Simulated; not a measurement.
# The band structure of TlCl

TlCl in the cubic space group Fm3̄m, with a = 6.194 Å. The plot shows bands calculated with the LDA functional (a plane-wave cutoff of 844 eV and 8 × 8 × 8 k-points). Dots are the computed points. Zero is the top of the valence band.

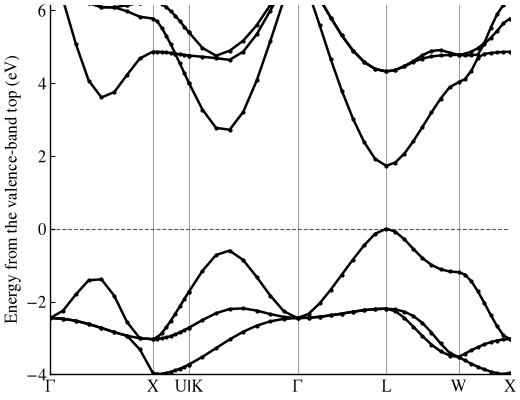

Both band edges lie at L on this path. The smallest gap on the path, 1.73 eV, is a vertical one to within 0.01 eV. Gaps from LDA tend to fall short of measured ones, often by a third or more. The run leaves out spin–orbit coupling, which for Tl splits and shifts bands noticeably. This is not the usual form of TlCl, which has the space group Pm3̄m.

What the underlying runs cost (LDA, TlCl, 2 atoms, k-mesh 8×8×8, cutoff 843.5 eV), all on 4 threads of Arm Neoverse V2, shared host:

| run | dense mesh | wall time |
| --- | --- | --- |
| SCF | – | 0.94 s |
| SCF, dense-mesh levels and bands, from a saved state | 18×18×18 | 4.4 s |
